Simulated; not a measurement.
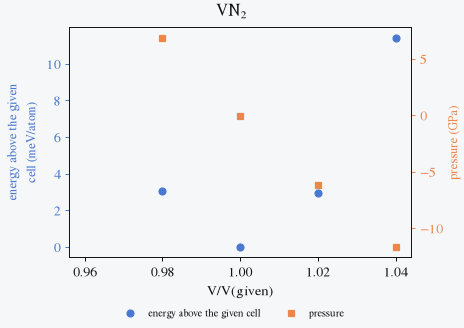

The figure shows the energy above the given cell and pressure against V/V(given) for VN₂, space group I4/mcm (No. 140).

Cell as given: a = 3.902 Å, b = 3.902 Å, c = 3.902 Å, α = 113.56°, β = 113.56°, γ = 101.57°; 6 atoms.

How it was computed, with an electronic-structure code: plane-wave density functional theory, PAW datasets, Gaussian smearing 0.05 eV: equation of state, the given zero-pressure cell scaled in volume with shape and atoms relaxed. Level: PBE with D4, no spin polarisation. The state reached is without moments.

exact exchange fraction 0; fraction rule fixed; exchange screening 0 1/Å; wave cutoff 420 eV; k mesh 8×8×8.

V(given) is 7.52 Å³/atom.

The point at V/V(given) 0.96 is left out of the plot. What does the calculation give there?

```
V/V(given)  energy above the given cell (meV/atom)  pressure (GPa)
      0.96                                   13.03           14.57
```

Cost: 5 of the runs behind this (inputs of 6 atoms) needed 6.8 to 11 s of wall time each (median 7 s), on 4 threads of Arm Neoverse V1. The hosts were shared, and the program was a development build.
